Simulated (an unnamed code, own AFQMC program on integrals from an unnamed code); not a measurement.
# PN (singlet): AFQMC on the coupled-cluster ladder at distance N1–P2 = 2.674 Å, 6-31G

How near does AFQMC come to the top of the ladder for PN (singlet)?

The runs use the unnamed code, Gaussian basis, and an in-house AFQMC program on its integrals; all values are calculated; 6-31G, frozen cores.

The runs, in order: Full CI; PBE (unrestricted); r2SCAN (unrestricted); PBE0 (unrestricted); B3LYP (unrestricted); wB97M-V (unrestricted); B2PLYP (unrestricted); CCSD(T) on RHF; Full CI; CCSDT(Q) on RHF; Phaseless AFQMC, CISD trial on RHF; UHF; CCSD(T) on UHF; Full CI; Full CI (triplet); CCSDT(Q) on UHF; CCSDTQ on UHF; Phaseless AFQMC, CISD trial on UHF; Phaseless AFQMC, CISD trial on UHF.

10 further runs of the same task are left out: 1 for a known fault of the program, 9 that didn't finish.

### 1 The system

The geometry derives from a PBE0/def2-TZVP stationary point (not a proven minimum). One bond is set to the value named and the two fragments are kept rigid.

2 atoms, charge 0, spin multiplicity 1.

Atoms are counted from 1 here; the program's logs count them from 0.

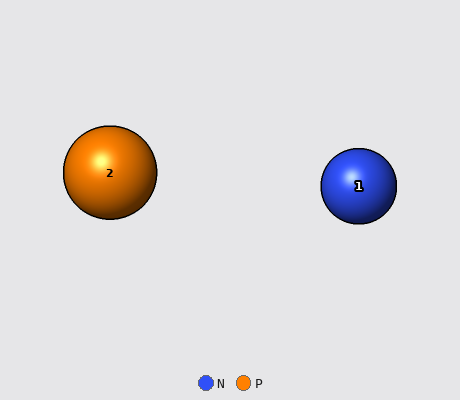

The structure; nitrogen blue, phosphorus orange; atoms are numbered from 1 in the order of the file.

Coordinates:

```xyz
2

N     0.0000    0.0000    0.0000
P     0.0000    0.0000    2.6740
```

### 2 Full CI

Contents of in.yaml:

```yaml
crystal:
  periodic: [false, false, false]
  atoms:
    - {symbol: N, position_ang: [0.000000, 0.000000, 0.000000]}
    - {symbol: P, position_ang: [0.000000, 0.000000, 2.674000]}
basis:
  gaussian: {orbitals: 6-31G}
correlation: {method: fci, electrons: outside_noble_gas}
```

Command:

```sh
$ dft run in.yaml --threads 1 --pin off --events-out ev --progress --plain --max-ram 16896MiB --backend cuda --devices 0, --max-vram 18GiB
```

Standard output, cut to the lines that bear on the results:

```text
Functional definition: HF
  name "HF"
  cite "Fock, Z. Phys. 61, 126 (1930) doi:10.1007/BF01340294"
  parent pbe
[...]
450 factors; integrals over basis functions are off by at most 5.4e-8 eV
[...]
mean field -10742.72659368 eV, -394.7879206362 hartree, gradient 4.0e-6 eV, S^2 0.000000; 9 other end points of the search recorded, 0 dependent functions left out; unrestricted orbitals would lower it
[...]
determinant -10742.72659368 eV, -394.7879206362 hartree, with singles and doubles -10747.53586019 eV, -394.9646579204 hartree
determinant -10742.43068612 eV, -394.7770462338 hartree, with singles and doubles -10747.04707860 eV, -394.9466955285 hartree
[...]
determinant -10740.04000857 eV, -394.6891904543 hartree, with singles and doubles -10751.14912165 eV, -395.0974428302 hartree
unrestricted determinant -10747.29237187 eV, -394.9557098898 hartree, S^2 2.8164
6 core orbitals not correlated: weight in the atoms' cores, before any rotation towards them, 1.000 or more for the frozen orbitals, at most 0.000 for the correlated occupied ones
reference -10742.72659368 eV, -394.7879206362 hartree; 5, 5 occupied and 11, 11 virtual orbitals, 450 factors
state -10752.16982194 eV, -395.1349528739 hartree
6 core orbitals not correlated: weight in the atoms' cores, before any rotation towards them, 1.000 or more for the frozen orbitals, at most 0.000 for the correlated occupied ones
state -10752.16983474 eV, -395.1349533443 hartree
Total energy: -10752.16983474 eV, -395.1349533443 hartree
```

Run time: 30 s. Hardware: 1 × NVIDIA H100 80GB HBM3 with 1 thread of AMD EPYC 7R13 (Zen 3), shared host; peak host memory 1.5 GiB.

From the report: 4,777,056 determinants, symmetry A1.

### 3 PBE (unrestricted)

in.yaml: that of step 2 with these lines changed.

```diff
@@ -7,2 +7,4 @@
   gaussian: {orbitals: 6-31G}
-correlation: {method: fci, electrons: outside_noble_gas}
+magnetization: {spin_polarized: true, initial_magnetization: 0}
+hamiltonian: {xc: {name: PBE}}
+output: {orbitals: {seedname: orbitals}}
```

Command:

```sh
$ dft run in.yaml --threads 1 --pin off --events-out ev --progress --plain --max-ram 5632MiB --backend cpu
```

Standard output, cut to the lines that bear on the results:

```text
Functional definition: PBE
  name "PBE"
  cite "Perdew, Burke & Ernzerhof, Phys. Rev. Lett. 77, 3865 (1996) doi:10.1103/PhysRevLett.77.3865"
  parent pbe
[...]
272 factors; integrals over basis functions are off by at most 1.7e-4 eV
[...]
mean field -10765.22739059 eV, -395.6148096709 hartree, gradient 7.4e-6 eV, S^2 2.337678; 4 other end points of the search recorded, 0 dependent functions left out
reference -10765.22741255 eV, -395.6148104779 hartree; 11, 11 occupied and 11, 11 virtual orbitals, 272 factors
Total energy: -10765.22741255 eV, -395.6148104779 hartree
```

Wall time 0.94 s (1 thread of AMD EPYC 7R13 (Zen 3), shared host); peak memory 1.5 GiB.

From the report: ⟨S²⟩ of the determinant 2.338 (pure singlet: 0.00). The determinant is far from a pure spin state, so its energy mixes those of several spin states (harmless only where they are near-degenerate, as at dissociation).

### 4 r2SCAN (unrestricted)

in.yaml: that of step 3 with these lines changed.

```diff
@@ -8,3 +8,2 @@
 magnetization: {spin_polarized: true, initial_magnetization: 0}
-hamiltonian: {xc: {name: PBE}}
-output: {orbitals: {seedname: orbitals}}
+hamiltonian: {xc: {name: r2SCAN}}
```

Launched as before.

Standard output, cut to the lines that bear on the results:

```text
Functional definition: r2SCAN
  name "r2SCAN"
  cite "Furness, Kaplan, Ning, Perdew & Sun, J. Phys. Chem. Lett. 11, 8208 (2020) doi:10.1021/acs.jpclett.0c02405"
  cite "Furness, Kaplan, Ning, Perdew & Sun, J. Phys. Chem. Lett. 11, 9248 (2020) doi:10.1021/acs.jpclett.0c03077"
  parent r2scan
[...]
272 factors; integrals over basis functions are off by at most 1.7e-4 eV
[...]
mean field -10770.06953195 eV, -395.7927550838 hartree, gradient 1.2e-5 eV, S^2 2.554944; 5 other end points of the search recorded, 0 dependent functions left out
reference -10770.06953898 eV, -395.7927553421 hartree; 11, 11 occupied and 11, 11 virtual orbitals, 272 factors
Total energy: -10770.06953898 eV, -395.7927553421 hartree
```

Wall time 2.5 s (1 thread of AMD EPYC 7R13 (Zen 3), shared host); peak memory 1.5 GiB.

From the report: ⟨S²⟩ of the determinant 2.555 (pure singlet: 0.00). The determinant is far from a pure spin state, so its energy mixes those of several spin states (harmless only where they are near-degenerate, as at dissociation).

### 5 PBE0 (unrestricted)

in.yaml: that of step 4 with these lines changed.

```diff
@@ -8,2 +8,3 @@
 magnetization: {spin_polarized: true, initial_magnetization: 0}
-hamiltonian: {xc: {name: r2SCAN}}
+hamiltonian: {xc: {name: PBE0}}
+output: {orbitals: {seedname: orbitals}}
```

Launched as before.

Standard output, cut to the lines that bear on the results:

```text
Functional definition: PBE0
  name "PBE0"
  cite "Adamo & Barone, J. Chem. Phys. 110, 6158 (1999) doi:10.1063/1.478522"
  cite "Perdew, Burke & Ernzerhof, Phys. Rev. Lett. 77, 3865 (1996) doi:10.1103/PhysRevLett.77.3865"
  parent pbe
[...]
272 factors; integrals over basis functions are off by at most 1.7e-4 eV
[...]
mean field -10766.22388118 eV, -395.6514300246 hartree, gradient 1.9e-5 eV, S^2 2.615296; 5 other end points of the search recorded, 0 dependent functions left out
reference -10766.22389799 eV, -395.6514306425 hartree; 11, 11 occupied and 11, 11 virtual orbitals, 272 factors
Total energy: -10766.22389799 eV, -395.6514306425 hartree
```

Run time: 1.5 s. Hardware: 1 thread of AMD EPYC 7R13 (Zen 3), shared host; peak memory 1.5 GiB.

From the report: ⟨S²⟩ of the determinant 2.615 (pure singlet: 0.00). The determinant is far from a pure spin state, so its energy mixes those of several spin states (harmless only where they are near-degenerate, as at dissociation).

### 6 B3LYP (unrestricted)

in.yaml: that of step 5 with these lines changed.

```diff
@@ -8,3 +8,2 @@
 magnetization: {spin_polarized: true, initial_magnetization: 0}
-hamiltonian: {xc: {name: PBE0}}
-output: {orbitals: {seedname: orbitals}}
+hamiltonian: {xc: {name: B3LYP}}
```

The command is unchanged.

Standard output, cut to the lines that bear on the results:

```text
Functional definition: B3LYP
  name "B3LYP"
  cite "Stephens, Devlin, Chabalowski & Frisch, J. Phys. Chem. 98, 11623 (1994) doi:10.1021/j100096a001"
  cite "Becke, Phys. Rev. A 38, 3098 (1988) doi:10.1103/PhysRevA.38.3098"
  cite "Lee, Yang & Parr, Phys. Rev. B 37, 785 (1988) doi:10.1103/PhysRevB.37.785"
  cite "Vosko, Wilk & Nusair, Can. J. Phys. 58, 1200 (1980) doi:10.1139/p80-159"
[...]
272 factors; integrals over basis functions are off by at most 1.7e-4 eV
[...]
mean field -10771.83164890 eV, -395.8575116872 hartree, gradient 2.4e-5 eV, S^2 2.520369; 5 other end points of the search recorded, 0 dependent functions left out
reference -10771.83180641 eV, -395.8575174758 hartree; 11, 11 occupied and 11, 11 virtual orbitals, 272 factors
Total energy: -10771.83180641 eV, -395.8575174758 hartree
```

Wall time 1.4 s (1 thread of AMD EPYC 7R13 (Zen 3), shared host); peak memory 1.5 GiB.

From the report: ⟨S²⟩ of the determinant 2.520 (pure singlet: 0.00). The determinant is far from a pure spin state, so its energy mixes those of several spin states (harmless only where they are near-degenerate, as at dissociation).

### 7 wB97M-V (unrestricted)

in.yaml: that of step 6 with these lines changed.

```diff
@@ -8,2 +8,3 @@
 magnetization: {spin_polarized: true, initial_magnetization: 0}
-hamiltonian: {xc: {name: B3LYP}}
+hamiltonian: {xc: {name: wB97M-V}}
+output: {orbitals: {seedname: orbitals}}
```

The command is unchanged.

Standard output, cut to the lines that bear on the results:

```text
Functional definition: wB97M-V
  name "wB97M-V"
  cite "Mardirossian & Head-Gordon, J. Chem. Phys. 144, 214110 (2016) doi:10.1063/1.4952647"
  cite "Becke, J. Chem. Phys. 107, 8554 (1997) doi:10.1063/1.475007"
  cite "Vydrov & Van Voorhis, J. Chem. Phys. 133, 244103 (2010) doi:10.1063/1.3521275"
  # Of w^i u^j: cxij and so on, Table III.
[...]
  gx(w, u) = 1 - cx + cx01*u + cx10*w
[...]
272 factors; integrals over basis functions are off by at most 1.7e-4 eV
93 factors; integrals over basis functions are off by at most 3.9e-6 eV
[...]
mean field -10770.37611382 eV, -395.8040217599 hartree, gradient 2.8e-6 eV, S^2 2.659425; 2 other end points of the search recorded, 0 dependent functions left out
reference -10770.37613820 eV, -395.8040226557 hartree; 11, 11 occupied and 11, 11 virtual orbitals, 272 factors
Total energy: -10770.37613820 eV, -395.8040226557 hartree
```

Run time: 4.3 s. Hardware: 1 thread of AMD EPYC 7R13 (Zen 3), shared host; peak memory 1.5 GiB.

From the report: ⟨S²⟩ of the determinant 2.659 (pure singlet: 0.00). The determinant is far from a pure spin state, so its energy mixes those of several spin states (harmless only where they are near-degenerate, as at dissociation).

### 8 B2PLYP (unrestricted)

in.yaml: that of step 7 with these lines changed.

```diff
@@ -8,3 +8,3 @@
 magnetization: {spin_polarized: true, initial_magnetization: 0}
-hamiltonian: {xc: {name: wB97M-V}}
-output: {orbitals: {seedname: orbitals}}
+hamiltonian: {xc: {name: B2PLYP}}
+correlation: {electrons: outside_noble_gas}
```

The command is unchanged.

Standard output, cut to the lines that bear on the results:

```text
Functional definition: B2PLYP
  name "B2PLYP"
  cite "Grimme, J. Chem. Phys. 124, 034108 (2006) doi:10.1063/1.2148954"
  cite "Becke, Phys. Rev. A 38, 3098 (1988) doi:10.1103/PhysRevA.38.3098"
  cite "Lee, Yang & Parr, Phys. Rev. B 37, 785 (1988) doi:10.1103/PhysRevB.37.785"
[...]
272 factors; integrals over basis functions are off by at most 1.7e-4 eV
[...]
mean field -10765.37253292 eV, -395.6201435532 hartree, gradient 2.3e-6 eV, S^2 2.753774; 2 other end points of the search recorded, 0 dependent functions left out
6 core orbitals not correlated: weight in the atoms' cores, before any rotation towards them, 1.000 or more for the frozen orbitals, at most 0.000 for the correlated occupied ones
reference -10765.37263452 eV, -395.6201472870 hartree; 5, 5 occupied and 11, 11 virtual orbitals, 272 factors
second order -1.59394278 eV of doubles, -0.00000000 eV of singles
Total energy: -10765.80299907 eV, -395.6359628926 hartree
```

Run time: 1.7 s. Hardware: 1 thread of AMD EPYC 7R13 (Zen 3), shared host; peak memory 1.5 GiB.

From the report: ⟨S²⟩ of the determinant 2.754 (pure singlet: 0.00). The determinant is far from a pure spin state, so its energy mixes those of several spin states (harmless only where they are near-degenerate, as at dissociation).

### 9 CCSD(T) on RHF

Contents of in.yaml:

```yaml
crystal:
  periodic: [false, false, false]
  atoms:
    - {symbol: N, position_ang: [0.000000, 0.000000, 0.000000]}
    - {symbol: P, position_ang: [0.000000, 0.000000, 2.674000]}
basis:
  gaussian: {orbitals: 6-31G}
magnetization: {spin_polarized: false}
correlation: {method: ccsd_t, electrons: outside_noble_gas, hamiltonian_folder: ham}
```

Command:

```sh
$ dft run in.yaml --threads 1 --pin off --events-out ev --progress --plain --max-ram 16896MiB --backend cuda --devices 0, --max-vram 18GiB
```

Standard output, cut to the lines that bear on the results:

```text
Functional definition: HF
  name "HF"
  cite "Fock, Z. Phys. 61, 126 (1930) doi:10.1007/BF01340294"
  parent pbe
[...]
272 factors; integrals over basis functions are off by at most 1.7e-4 eV
[...]
mean field -10742.72648303 eV, -394.7879165698 hartree, gradient 4.0e-6 eV, S^2 0.000000; 10 other end points of the search recorded, 0 dependent functions left out; unrestricted orbitals would lower it
[...]
second order -6.98494248 eV of doubles, -0.00000000 eV of singles
cycle   1  -4.37713216 eV  change     1.3e0 eV  update   5.0e-1
[...]
cycle  45  -11.10965984 eV  change   -1.2e-6 eV  update   7.1e-7
perturbative correction -17.67598991 eV, -0.6495806480 hartree
WARN: the results are in doubt because among natural orbitals full CI differs from the method by +17.661 eV
Total energy: -10768.82548369 eV, -395.7470371536 hartree
In doubt: among natural orbitals full CI differs from the method by +17.661 eV
```

Run time: 15 s. Hardware: 1 × NVIDIA H100 80GB HBM3 with 1 thread of AMD EPYC 7R13 (Zen 3), shared host; peak host memory 1.5 GiB.

From the report: correlation -28.7856 eV; T1 0.418; largest double amplitude 0.71. The program marks this result as in doubt; its last lines say why.

This run also writes the integrals to the folder ham.

### 10 Full CI

Contents of in.yaml:

```yaml
hamiltonian:
  integrals:
    folder: ../ham
correlation: {method: fci}
```

Launched as before.

Standard output:

```text
Functional definition: HF
  name "HF"
  cite "Fock, Z. Phys. 61, 126 (1930) doi:10.1007/BF01340294"
  parent pbe
  exchange = exact_x
  correlation = 0
reference -10740.03983393 eV, -394.6891840366 hartree; 5, 5 occupied and 11, 11 virtual orbitals, 272 factors
state -10752.16986894 eV, -395.1349546011 hartree
Total energy: -10752.16986894 eV, -395.1349546011 hartree
```

Run time: 11 s. Hardware: 1 × NVIDIA H100 80GB HBM3 with 1 thread of AMD EPYC 7R13 (Zen 3), shared host; peak host memory 1.5 GiB.

From the report: 4,777,056 determinants.

### 11 CCSDT(Q) on RHF

Contents of in.yaml:

```yaml
crystal:
  periodic: [false, false, false]
  atoms:
    - {symbol: N, position_ang: [0.000000, 0.000000, 0.000000]}
    - {symbol: P, position_ang: [0.000000, 0.000000, 2.674000]}
basis:
  gaussian: {orbitals: 6-31G}
magnetization: {spin_polarized: false}
correlation: {method: ccsdt_q, electrons: outside_noble_gas}
```

The command is unchanged.

Standard output, cut to the lines that bear on the results:

```text
Functional definition: HF
  name "HF"
  cite "Fock, Z. Phys. 61, 126 (1930) doi:10.1007/BF01340294"
  parent pbe
[...]
450 factors; integrals over basis functions are off by at most 5.4e-8 eV
[...]
mean field -10742.72659368 eV, -394.7879206362 hartree, gradient 4.0e-6 eV, S^2 0.000000; 10 other end points of the search recorded, 0 dependent functions left out; unrestricted orbitals would lower it
[...]
second order -6.98498345 eV of doubles, -0.00000000 eV of singles
cycle   1  -4.37715838 eV  change     1.3e0 eV  update   5.5e-1
[...]
cycle  72  -13.20089907 eV  change   -2.4e-7 eV  update   1.8e-7
perturbative correction 0.59458986 eV, 0.0218507744 hartree
WARN: the results are in doubt because among natural orbitals full CI differs from the method by +2.716 eV
Total energy: -10752.64631778 eV, -395.1524637729 hartree
In doubt: among natural orbitals full CI differs from the method by +2.716 eV
```

Run time: 20 s. Hardware: 1 × NVIDIA H100 80GB HBM3 with 1 thread of AMD EPYC 7R13 (Zen 3), shared host; peak host memory 1.5 GiB.

From the report: correlation -12.6063 eV; T1 0.452; largest double amplitude 1.29. Mind the lines of doubt at the end of the log.

### 12 Phaseless AFQMC, CISD trial on RHF

It reads the integrals that the CCSD(T) run on this determinant wrote.

Command:

```sh
$ afqmc ham --method phaseless --trial cisd --walkers 4000 --populations 20 --least-time 60 --time-step 0.005 --steps-per-block 50 --equilibration-blocks 40 --max-blocks 4000 --target-error 0.00038 --factor-cut 1e-05 --seed 6625 --release-times 0.24,0.51,0.99,1.62,2.4 --release-step 0.03 --release-every 3 --taylor-order 6
```

Standard output:

```text
orbitals 16  electrons 5 5  factors 81 of 272
reference energy -394.68918404 Eh
CCSD correlation -0.40827508 Eh in 26 cycles, weight of the determinant in the CISD state 0.0855
energy of the start -395.097429 Eh
 block  time / (1/Eh)  mean weight  energy / Eh
     1     0.250  0.9994  -395.088633
     2     0.500  0.9999  -395.086446
     3     0.750  1.0000  -395.085632
     4     1.000  0.9999  -395.084726
     5     1.250  0.9999  -395.084940
     6     1.500  1.0000  -395.085833
     7     1.750  0.9999  -395.088953
     8     2.000  1.0000  -395.091931
     9     2.250  1.0000  -395.087003
    10     2.500  0.9998  -395.089732
    13     3.250  0.9997  -395.088357
    25     6.250  0.9994  -395.069403
    37     9.250  0.9997  -395.048508
    49    12.250  0.9998  -395.055604
    61    15.250  1.0006  -395.050873
    73    18.250  0.9996  -395.056071
    85    21.250  1.0000  -395.045240
    97    24.250  1.0001  -395.054241
   109    27.250  0.9997  -395.034195
   121    30.250  1.0006  -395.050780
   133    33.250  0.9998  -395.051040
   145    36.250  1.0000  -395.053775
   157    39.250  0.9999  -395.047863
   169    42.250  1.0001  -395.064548
   181    45.250  1.0005  -395.055750
   193    48.250  1.0000  -395.053599
   205    51.250  1.0003  -395.054043
   217    54.250  0.9988  -395.059156
   229    57.250  0.9996  -395.061280
   241    60.250  1.0002  -395.044222
   253    63.250  1.0001  -395.049821
   265    66.250  1.0007  -395.056493
   277    69.250  0.9998  -395.051646
   289    72.250  1.0002  -395.045769
   301    75.250  1.0006  -395.051290
   313    78.250  1.0003  -395.050873
   325    81.250  1.0002  -395.059687
   337    84.250  1.0002  -395.054204
   349    87.250  0.9997  -395.038636
   361    90.250  1.0002  -395.049808
   373    93.250  0.9999  -395.060602
   385    96.250  1.0002  -395.053178
   397    99.250  1.0006  -395.055969
   409   102.250  1.0001  -395.055793
   421   105.250  1.0004  -395.066069
   433   108.250  0.9996  -395.047591
   445   111.250  1.0001  -395.060258
   457   114.250  1.0003  -395.047195
   469   117.250  0.9998  -395.047733
   481   120.250  1.0002  -395.044577
   493   123.250  0.9999  -395.036311
error from the spread of 20 populations
released: time / (1/Eh)  energy / Eh  error  mean overlap
  0.24  -395.058793  0.000569  1.0006
  0.51  -395.064883  0.000633  1.0041
  0.99  -395.073618  0.000633  1.0131
  1.62  -395.082396  0.000762  1.0303
  2.40  -395.089370  0.001009  1.0601
energy -395.052349 +/- 0.000608 Eh
```

Energy -10749.9220 ± 0.0166 eV. Caveats: constraint bias not in the error; error above the target; large difference.

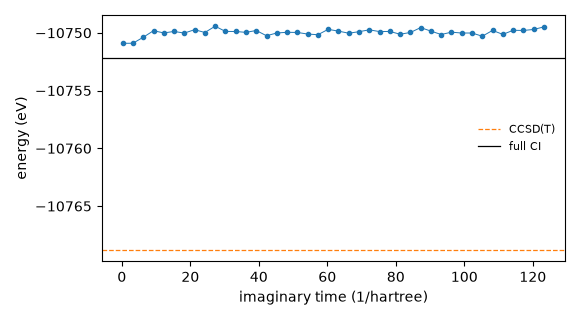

Block energies along the walk.

### 13 UHF

Contents of in.yaml:

```yaml
crystal:
  periodic: [false, false, false]
  atoms:
    - {symbol: N, position_ang: [0.000000, 0.000000, 0.000000]}
    - {symbol: P, position_ang: [0.000000, 0.000000, 2.674000]}
basis:
  gaussian: {orbitals: 6-31G}
magnetization: {spin_polarized: true, initial_magnetization: 0}
hamiltonian: {xc: hf}
output: {orbitals: {seedname: orbitals}}
```

Command:

```sh
$ dft run in.yaml --threads 1 --pin off --events-out ev --progress --plain --max-ram 16896MiB --backend cuda --devices 0, --max-vram 18GiB
```

Standard output, cut to the lines that bear on the results:

```text
Functional definition: HF
  name "HF"
  cite "Fock, Z. Phys. 61, 126 (1930) doi:10.1007/BF01340294"
  parent pbe
[...]
272 factors; integrals over basis functions are off by at most 1.7e-4 eV
[...]
mean field -10750.39652412 eV, -395.0697853809 hartree, gradient 3.2e-6 eV, S^2 2.879406; 6 other end points of the search recorded, 0 dependent functions left out
reference -10750.39652412 eV, -395.0697853809 hartree; 11, 11 occupied and 11, 11 virtual orbitals, 272 factors
Total energy: -10750.39652412 eV, -395.0697853809 hartree
```

Run time: 6 s. Hardware: 1 × NVIDIA H100 80GB HBM3 with 1 thread of AMD EPYC 7R13 (Zen 3), shared host; peak host memory 1.5 GiB.

From the report: ⟨S²⟩ of the determinant 2.879 (pure singlet: 0.00). The determinant is far from a pure spin state, so its energy mixes those of several spin states (harmless only where they are near-degenerate, as at dissociation).

(Part 1 of 2 ends here.)
